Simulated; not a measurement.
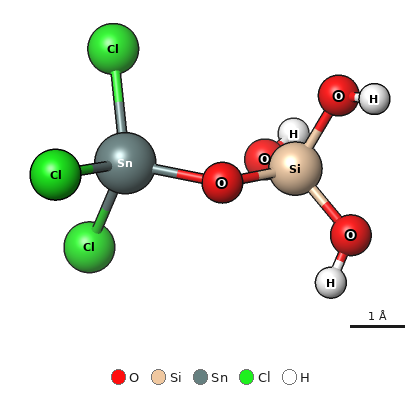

**Figure 1.** The starting structure (ball-and-stick view, seen at a tilt). Sticks mark near contacts. Bond lengths as drawn: Cl–Sn 2.29 Å, H–O 0.96 Å, O–Si 1.62 to 1.63 Å and O–Sn 1.93 Å.

# Run report: SnSiH$_{3}$Cl$_{3}$O$_{4}$, molecular dynamics (part 1 of 2)

- system: SnSiH$_{3}$Cl$_{3}$O$_{4}$, SMILES O[Si](O)(O)[O][Sn]([Cl])([Cl])[Cl]
- method: RKS PBE/def2-SVP

The geometry comes from this level: PBE0-D4/def2-TZVP. Figures and captions count atoms from 1; the log counts them from 0 in places.

The input:
```yaml
crystal:
  periodic: [false, false, false]
  atoms:
    - {symbol: O, position_ang: [-2.281440, -0.379958, 0.042660]}
    - {symbol: Si, position_ang: [-0.739287, -0.669624, -0.377778]}
    - {symbol: O, position_ang: [0.018867, -1.314913, 0.917040]}
    - {symbol: O, position_ang: [-0.785716, -1.608151, -1.707426]}
    - {symbol: O, position_ang: [0.144169, 0.665554, -0.698100]}
    - {symbol: Sn, position_ang: [1.398882, 1.505514, 0.503397]}
    - {symbol: Cl, position_ang: [3.312156, 0.257752, 0.649587]}
    - {symbol: Cl, position_ang: [0.488633, 1.876462, 2.569553]}
    - {symbol: Cl, position_ang: [1.907407, 3.518049, -0.462043]}
    - {symbol: H, position_ang: [-2.927086, -0.333146, -0.663651]}
    - {symbol: H, position_ang: [-0.471684, -1.900517, 1.494671]}
    - {symbol: H, position_ang: [0.012201, -1.672121, -2.233809]}
basis:
  gaussian: {orbitals: def2-SVP}
hamiltonian: {xc: {name: PBE}}
md: {timestep: 0.5 fs, n_steps: 50, ensemble: nvt_langevin, temperature: 300, initial_velocities: maxwell_boltzmann, friction: 0.01, seed: 525}
```

Run on 5 CPU threads, shared host.

Run as:
```bash
dft run in.yaml --threads 5 --pin off --events-out ev --progress --plain --max-ram 66560MiB --backend cpu
```

What the program printed:
```
Functional definition: PBE
  name "PBE"
  cite "Perdew, Burke & Ernzerhof, Phys. Rev. Lett. 77, 3865 (1996) doi:10.1103/PhysRevLett.77.3865"
  parent pbe
  parameter kappa = 0.804
  parameter beta = 0.06672455060314922
  exchange = pbe_x(kappa = kappa, mu = beta*pi^2/3)
  correlation = pbe_c(beta = beta)
1818 factors; their error is unknown
mean field evaluation 1: about -59455.5071 eV, gradient 1.0e2 eV
mean field evaluation 2: about -59315.8585 eV, gradient 2.5e2 eV
mean field evaluation 4: about -59472.9499 eV, gradient 2.7e1 eV
mean field evaluation 8: about -59474.2826 eV, gradient 1.8e-1 eV
mean field evaluation 16: about -59474.2000 eV, gradient 2.2e-3 eV
mean field -59474.20002935 eV, -2185.6365380178 hartree, gradient 4.6e-5 eV, S^2 0.000000; 0 other end points of the search recorded, 0 dependent functions left out
the calculation of the forces begins
reference -59474.20007290 eV, -2185.6365396182 hartree; 61, 61 occupied and 108, 108 virtual orbitals, 1818 factors
md step     0: t =     0.00 fs  T =   275.0 K  F+E_penalty+E_count = -59474.20002935 eV  E_kin = 0.426558 eV  (28 SCF iters)
these checks for a lower state are left out or cut short: starts, cluster_reference, orbital_swaps, neighbouring_geometries, increment
1818 factors; their error is unknown
mean field -59474.20661223 eV, -2185.6367799343 hartree, gradient 1.2e-5 eV, S^2 0.000000; 0 other end points of the search recorded, 0 dependent functions left out
the calculation of the forces begins
reference -59474.20665587 eV, -2185.6367815381 hartree; 61, 61 occupied and 108, 108 virtual orbitals, 1818 factors
md step     1: t =     0.50 fs  T =   308.8 K  F+E_penalty+E_count = -59474.20661223 eV  E_kin = 0.479043 eV  (29 SCF iters)
[... from here on the SCF iterations and repeated set-up lines of each step are left out, up to the last step ...]
md step     2: t =     1.00 fs  T =   306.1 K  F+E_penalty+E_count = -59474.18168950 eV  E_kin = 0.474742 eV  (29 SCF iters)
md step     3: t =     1.50 fs  T =   277.6 K  F+E_penalty+E_count = -59474.13773651 eV  E_kin = 0.430554 eV  (29 SCF iters)
md step     4: t =     2.00 fs  T =   261.0 K  F+E_penalty+E_count = -59474.09273320 eV  E_kin = 0.404879 eV  (29 SCF iters)
md step     5: t =     2.50 fs  T =   246.5 K  F+E_penalty+E_count = -59474.06242117 eV  E_kin = 0.382389 eV  (30 SCF iters)
md step     6: t =     3.00 fs  T =   248.0 K  F+E_penalty+E_count = -59474.05620207 eV  E_kin = 0.384642 eV  (29 SCF iters)
md step     7: t =     3.50 fs  T =   261.3 K  F+E_penalty+E_count = -59474.07430236 eV  E_kin = 0.405299 eV  (29 SCF iters)
md step     8: t =     4.00 fs  T =   277.4 K  F+E_penalty+E_count = -59474.11048281 eV  E_kin = 0.430271 eV  (29 SCF iters)
md step     9: t =     4.50 fs  T =   296.9 K  F+E_penalty+E_count = -59474.15035342 eV  E_kin = 0.460496 eV  (29 SCF iters)
md step    10: t =     5.00 fs  T =   332.7 K  F+E_penalty+E_count = -59474.17526329 eV  E_kin = 0.515989 eV  (29 SCF iters)
md step    11: t =     5.50 fs  T =   328.7 K  F+E_penalty+E_count = -59474.17007044 eV  E_kin = 0.509787 eV  (29 SCF iters)
md step    12: t =     6.00 fs  T =   303.7 K  F+E_penalty+E_count = -59474.13069700 eV  E_kin = 0.471076 eV  (29 SCF iters)
md step    13: t =     6.50 fs  T =   271.4 K  F+E_penalty+E_count = -59474.07511547 eV  E_kin = 0.420923 eV  (30 SCF iters)
md step    14: t =     7.00 fs  T =   246.0 K  F+E_penalty+E_count = -59474.03760497 eV  E_kin = 0.381620 eV  (29 SCF iters)
md step    15: t =     7.50 fs  T =   247.0 K  F+E_penalty+E_count = -59474.04436807 eV  E_kin = 0.383129 eV  (29 SCF iters)
md step    16: t =     8.00 fs  T =   280.6 K  F+E_penalty+E_count = -59474.08626534 eV  E_kin = 0.435187 eV  (29 SCF iters)
md step    17: t =     8.50 fs  T =   293.9 K  F+E_penalty+E_count = -59474.13337557 eV  E_kin = 0.455847 eV  (29 SCF iters)
md step    18: t =     9.00 fs  T =   321.4 K  F+E_penalty+E_count = -59474.16329520 eV  E_kin = 0.498596 eV  (30 SCF iters)
md step    19: t =     9.50 fs  T =   329.1 K  F+E_penalty+E_count = -59474.16603120 eV  E_kin = 0.510457 eV  (30 SCF iters)
md step    20: t =    10.00 fs  T =   303.8 K  F+E_penalty+E_count = -59474.14475430 eV  E_kin = 0.471219 eV  (29 SCF iters)
md step    21: t =    10.50 fs  T =   297.0 K  F+E_penalty+E_count = -59474.11268075 eV  E_kin = 0.460679 eV  (30 SCF iters)
md step    22: t =    11.00 fs  T =   274.3 K  F+E_penalty+E_count = -59474.08447970 eV  E_kin = 0.425439 eV  (29 SCF iters)
md step    23: t =    11.50 fs  T =   278.9 K  F+E_penalty+E_count = -59474.07248069 eV  E_kin = 0.432684 eV  (29 SCF iters)
md step    24: t =    12.00 fs  T =   277.8 K  F+E_penalty+E_count = -59474.08268150 eV  E_kin = 0.430844 eV  (30 SCF iters)
md step    25: t =    12.50 fs  T =   295.8 K  F+E_penalty+E_count = -59474.10973657 eV  E_kin = 0.458887 eV  (29 SCF iters)
md step    26: t =    13.00 fs  T =   311.1 K  F+E_penalty+E_count = -59474.14285678 eV  E_kin = 0.482508 eV  (29 SCF iters)
md step    27: t =    13.50 fs  T =   331.7 K  F+E_penalty+E_count = -59474.17009006 eV  E_kin = 0.514549 eV  (30 SCF iters)
md step    28: t =    14.00 fs  T =   345.5 K  F+E_penalty+E_count = -59474.17731058 eV  E_kin = 0.535910 eV  (30 SCF iters)
md step    29: t =    14.50 fs  T =   323.9 K  F+E_penalty+E_count = -59474.15591493 eV  E_kin = 0.502420 eV  (29 SCF iters)
md step    30: t =    15.00 fs  T =   310.1 K  F+E_penalty+E_count = -59474.11322879 eV  E_kin = 0.480988 eV  (30 SCF iters)
md step    31: t =    15.50 fs  T =   285.3 K  F+E_penalty+E_count = -59474.07309967 eV  E_kin = 0.442549 eV  (30 SCF iters)
md step    32: t =    16.00 fs  T =   274.1 K  F+E_penalty+E_count = -59474.06190528 eV  E_kin = 0.425207 eV  (30 SCF iters)
md step    33: t =    16.50 fs  T =   277.0 K  F+E_penalty+E_count = -59474.08448210 eV  E_kin = 0.429691 eV  (30 SCF iters)
md step    34: t =    17.00 fs  T =   305.1 K  F+E_penalty+E_count = -59474.12196203 eV  E_kin = 0.473318 eV  (30 SCF iters)
md step    35: t =    17.50 fs  T =   315.1 K  F+E_penalty+E_count = -59474.14819270 eV  E_kin = 0.488686 eV  (30 SCF iters)
md step    36: t =    18.00 fs  T =   320.0 K  F+E_penalty+E_count = -59474.14953208 eV  E_kin = 0.496428 eV  (30 SCF iters)
md step    37: t =    18.50 fs  T =   305.8 K  F+E_penalty+E_count = -59474.12569770 eV  E_kin = 0.474349 eV  (30 SCF iters)
md step    38: t =    19.00 fs  T =   284.9 K  F+E_penalty+E_count = -59474.08688208 eV  E_kin = 0.441958 eV  (30 SCF iters)
md step    39: t =    19.50 fs  T =   257.9 K  F+E_penalty+E_count = -59474.04996684 eV  E_kin = 0.400033 eV  (30 SCF iters)
md step    40: t =    20.00 fs  T =   252.7 K  F+E_penalty+E_count = -59474.03123453 eV  E_kin = 0.391971 eV  (32 SCF iters)
md step    41: t =    20.50 fs  T =   257.1 K  F+E_penalty+E_count = -59474.03236692 eV  E_kin = 0.398840 eV  (30 SCF iters)
md step    42: t =    21.00 fs  T =   269.1 K  F+E_penalty+E_count = -59474.05139062 eV  E_kin = 0.417384 eV  (29 SCF iters)
md step    43: t =    21.50 fs  T =   304.8 K  F+E_penalty+E_count = -59474.08387630 eV  E_kin = 0.472819 eV  (30 SCF iters)
md step    44: t =    22.00 fs  T =   313.8 K  F+E_penalty+E_count = -59474.11402552 eV  E_kin = 0.486701 eV  (30 SCF iters)
md step    45: t =    22.50 fs  T =   320.3 K  F+E_penalty+E_count = -59474.12786595 eV  E_kin = 0.496810 eV  (30 SCF iters)
md step    46: t =    23.00 fs  T =   321.0 K  F+E_penalty+E_count = -59474.11877467 eV  E_kin = 0.497974 eV  (30 SCF iters)
md step    47: t =    23.50 fs  T =   309.3 K  F+E_penalty+E_count = -59474.08756141 eV  E_kin = 0.479754 eV  (30 SCF iters)
md step    48: t =    24.00 fs  T =   301.0 K  F+E_penalty+E_count = -59474.04719180 eV  E_kin = 0.466855 eV  (29 SCF iters)
md step    49: t =    24.50 fs  T =   280.0 K  F+E_penalty+E_count = -59474.01954549 eV  E_kin = 0.434342 eV  (29 SCF iters)
these checks for a lower state are left out or cut short: starts, cluster_reference, orbital_swaps, neighbouring_geometries, increment
1818 factors; their error is unknown
mean field -59474.02063251 eV, -2185.6299453055 hartree, gradient 1.6e-5 eV, S^2 0.000000; 0 other end points of the search recorded, 0 dependent functions left out
the calculation of the forces begins
reference -59474.02067648 eV, -2185.6299469216 hartree; 61, 61 occupied and 108, 108 virtual orbitals, 1818 factors
1818 factors; their error is unknown
mean field evaluation 416: about -59455.1550 eV, gradient 1.0e2 eV
mean field -59474.02063251 eV, -2185.6299453055 hartree, gradient 1.6e-5 eV, S^2 0.000000; 1 other end points of the search recorded, 0 dependent functions left out
the calculation of the forces begins
reference -59474.02067648 eV, -2185.6299469216 hartree; 61, 61 occupied and 108, 108 virtual orbitals, 1818 factors
md step    50: t =    25.00 fs  T =   288.8 K  F+E_penalty+E_count = -59474.02063251 eV  E_kin = 0.447927 eV  (30 SCF iters)
```

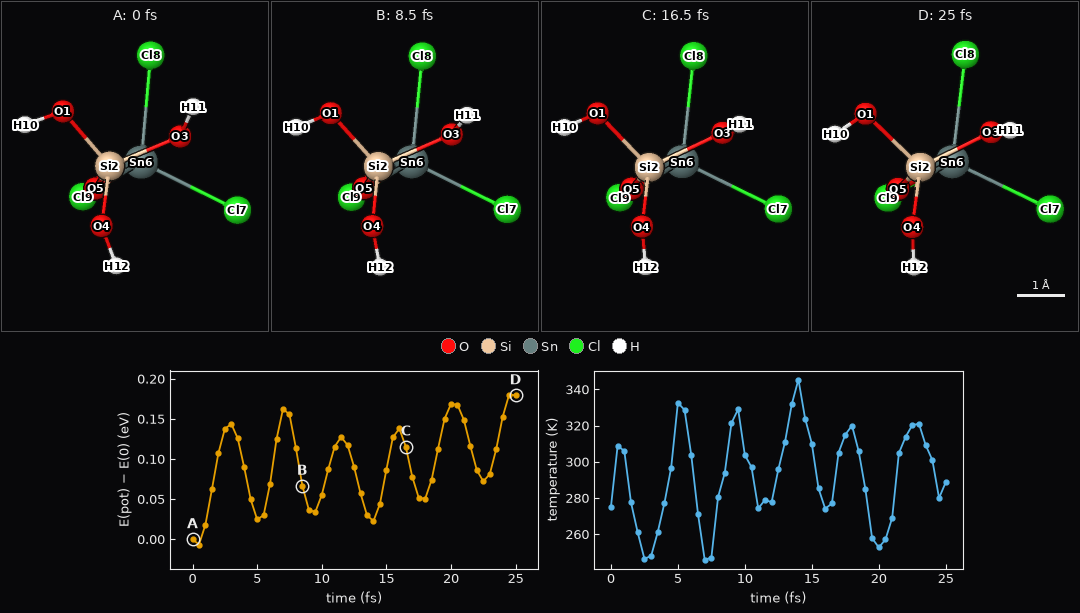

**Figure 2.** Frames of the molecular dynamics (ball-and-stick, seen at an oblique angle) above the curves, on which the letters mark them. The trajectory kept here has 51 frames over 25 fs. The temperature starts at 275 K, ranges from 246 to 345 K and averages 299 K over the second half. The potential energy ends 0.179 eV above its first value. After an unweighted best fit of the last frame on the first, the root-mean-square displacement is 0.19 Å, and H11 has moved furthest (0.42 Å).

```
Total energy: -59474.02067648 eV, -2185.6299469216 hartree
Atom 0 at    -2.339943    -0.323038    -0.078462 Å, force     2.132459    -0.227650     1.158402 eV/Å
Atom 1 at    -0.688214    -0.696769    -0.378875 Å, force    -2.454066     0.095985    -0.518803 eV/Å
Atom 2 at    -0.015273    -1.336500     1.021847 Å, force     0.273644     1.370867    -0.860158 eV/Å
Atom 3 at    -0.779259    -1.745210    -1.703822 Å, force    -1.698828     0.018379     2.749579 eV/Å
Atom 4 at     0.066585     0.745949    -0.797473 Å, force     0.384362    -0.794269     0.528688 eV/Å
Atom 5 at     1.398686     1.490541     0.487549 Å, force     0.108080     1.074107    -0.716586 eV/Å
Atom 6 at     3.385723     0.319263     0.707510 Å, force     0.334789    -0.296043    -0.038894 eV/Å
Atom 7 at     0.567788     1.920412     2.598726 Å, force    -0.234633     0.061052     0.429857 eV/Å
Atom 8 at     1.841048     3.567070    -0.611306 Å, force    -0.025744    -0.441113     0.294693 eV/Å
Atom 9 at    -2.861124    -0.495674    -0.850900 Å, force    -0.772408    -0.232722    -1.153802 eV/Å
Atom 10 at    -0.234493    -2.257990     1.142865 Å, force    -0.177034    -0.977402     0.267236 eV/Å
Atom 11 at    -0.143784    -1.629148    -2.361956 Å, force     2.129378     0.348810    -2.140212 eV/Å
Dipole moment:    -0.002388    -0.614635    -0.277868 e Å
```

Trajectory as extended XYZ (Å, eV, eV/Å), 17 of the 51 frames kept, from step=0 to step=50:
```
12
Properties=species:S:1:pos:R:3:forces:R:3 step=0 time_fs=0.0 energy=-59474.20003 temperature=275.0
O    -2.2814   -0.3800    0.0427   -0.6561   0.1713   0.8233
Si   -0.7393   -0.6696   -0.3778   -0.1806  -0.2321   0.0069
O     0.0189   -1.3149    0.9170    0.9133  -0.0153   0.5106
O    -0.7857   -1.6082   -1.7074   -0.6094  -0.6295  -0.6085
O     0.1442    0.6656   -0.6981   -0.0776   0.5675  -1.0906
Sn    1.3989    1.5055    0.5034    0.1983   0.0596   0.2684
Cl    3.3122    0.2578    0.6496    0.8043  -0.4970   0.0735
Cl    0.4886    1.8765    2.5696   -0.3592   0.1721   0.8713
Cl    1.9074    3.5180   -0.4620    0.2082   0.8237  -0.3888
H    -2.9271   -0.3331   -0.6637   -0.4554   0.0372  -0.5105
H    -0.4717   -1.9005    1.4947   -0.3651  -0.4220   0.4273
H     0.0122   -1.6721   -2.2338    0.5793  -0.0355  -0.3829
12
Properties=species:S:1:pos:R:3:forces:R:3 step=3 time_fs=1.5 energy=-59474.13774 temperature=277.6
O    -2.2763   -0.3796    0.0361   -1.8921   0.2895  -0.0096
Si   -0.7427   -0.6676   -0.3797    0.4240  -0.3867   0.2199
O     0.0216   -1.3143    0.9256    0.0170  -0.8259   1.1663
O    -0.7866   -1.6161   -1.6992    1.4816  -0.9172  -2.2957
O     0.1426    0.6698   -0.6962   -0.1490   0.4796  -1.1013
Sn    1.3982    1.5037    0.5046    0.2180   0.1787   0.1823
Cl    3.3115    0.2650    0.6519    0.8800  -0.5446   0.0741
Cl    0.4956    1.8760    2.5673   -0.3996   0.1962   0.9667
Cl    1.9031    3.5190   -0.4691    0.1919   0.7558  -0.3552
H    -2.9393   -0.3494   -0.6895    0.4131  -0.0119   0.4196
H    -0.4795   -1.9505    1.4947    0.4057   0.5822  -0.5155
H     0.0412   -1.6827   -2.2880   -1.5906   0.2044   1.2483
12
Properties=species:S:1:pos:R:3:forces:R:3 step=6 time_fs=3.0 energy=-59474.05620 temperature=248.0
O    -2.2742   -0.3779    0.0288   -2.4062   0.3129  -0.2795
Si   -0.7454   -0.6657   -0.3823    0.8720  -0.6039   0.4794
O     0.0241   -1.3159    0.9371   -0.3939  -0.9877   1.0513
O    -0.7855   -1.6248   -1.6945    1.9386  -0.9638  -2.7564
O     0.1406    0.6730   -0.6950   -0.2009   0.4045  -1.1050
Sn    1.3977    1.5015    0.5053    0.2368   0.3052   0.1015
Cl    3.3115    0.2724    0.6544    0.9495  -0.5899   0.0737
Cl    0.5024    1.8752    2.5654   -0.4346   0.2162   1.0449
Cl    1.8986    3.5198   -0.4772    0.1723   0.6799  -0.3183
H    -2.9447   -0.3713   -0.7039    0.7086   0.0032   0.7389
H    -0.4758   -1.9921    1.4819    0.6348   0.9592  -0.7669
H     0.0421   -1.6884   -2.3177   -2.0769   0.2643   1.7364
```

Run time: the run behind this (12 atoms in its input) needed 88 s of wall time on 5 threads of AMD EPYC 7R13. The machine was shared with other jobs. The program was a development build.
